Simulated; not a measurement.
# MoTe₂ splits light in two

MoTe₂ in the hexagonal space group P6₃/mmc, a = 3.518 Å and c = 13.974 Å. The program computed the response with PBEsol, for independent particles, on a mesh of 9 × 9 × 2 k-points with the bands interpolated in between.

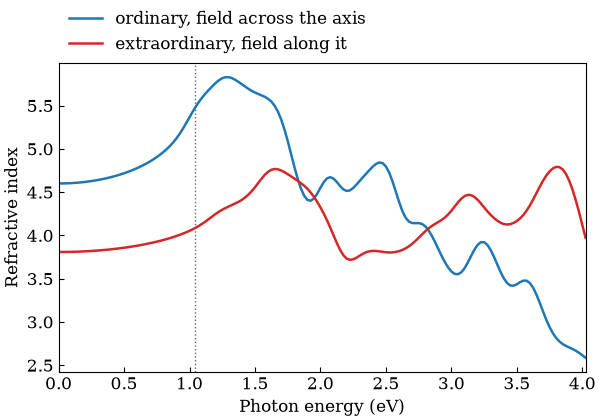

In this calculation the crystal is optically negative below the gap: light polarised along the optic axis sees the lower index, and the difference far below the gap is −0.791. At 0.9 eV, just below the smallest vertical gap of 1.04 eV, it is −1.128. The dotted line marks that gap. The run leaves out local fields, which act differently on the two directions, so the difference may come out otherwise with them.

The smallest gap of all, 0.76 eV, is indirect; the weak absorption that sets in there needs phonons and is missing here. PBEsol as a rule gives too small a gap, while the missing spin–orbit coupling, sizeable for Te, as a rule widens it.

Measured cost: 3.4 min on 4 threads of Intel Xeon at 2.50GHz (Skylake/Cascade Lake), shared host (SCF, optical response and bands, PBEsol, Te2Mo, 6 atoms, k-mesh 7×7×2, cutoff 420 eV, dense mesh 9×9×2).
